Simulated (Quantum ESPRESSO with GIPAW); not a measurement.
# ¹³C powder pattern of C₃H₉BO₃ at rest

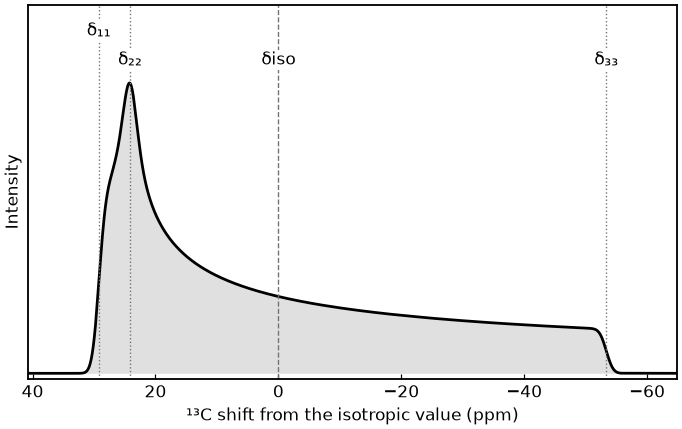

C₃H₉BO₃ in the hexagonal space group P6₃/m. GIPAW with PBEsol, as programmed for Quantum ESPRESSO, gave the shielding tensors, after the atoms had been relaxed in the given cell. The plot shows what the C site would give in a powder that doesn't spin, from the shielding tensor alone; couplings to other nuclei are left out, and 2.1 ppm of broadening is added. No reference line is used, so all values count from the isotropic shift.

Each C atom has one O and three H at 1.10 to 1.43 Å. The pattern's two ends give δ₁₁ = 29.2 ppm and δ₃₃ = −53.4 ppm, its peak δ₂₂ = 24.1 ppm. The span is 82.6 ppm and the skew 0.88. Fast spinning at the magic angle would gather all this into one line at zero, the mean of the three. The run says nothing on whether this crystal structure is the stable one.

Unless a measurement is named, the values are calculated.

Measured cost of this study's runs, whether or not they are used above (PBEsol, BH9C3O3, 32 atoms, k-mesh 3×3×2, cutoff 55 Ry), all on 4 MPI ranks of Arm Neoverse V1, shared host:

| program | run | wall time |
| --- | --- | --- |
| Quantum ESPRESSO's pw.x | SCF | 89 s |
| Quantum ESPRESSO's gipaw.x | NMR shieldings | 10 min |

Each time is that of one step. Some steps read the files of earlier runs, which need not all be listed here.

[This study's Quantum ESPRESSO runs used a patched development version (8.0dev).]
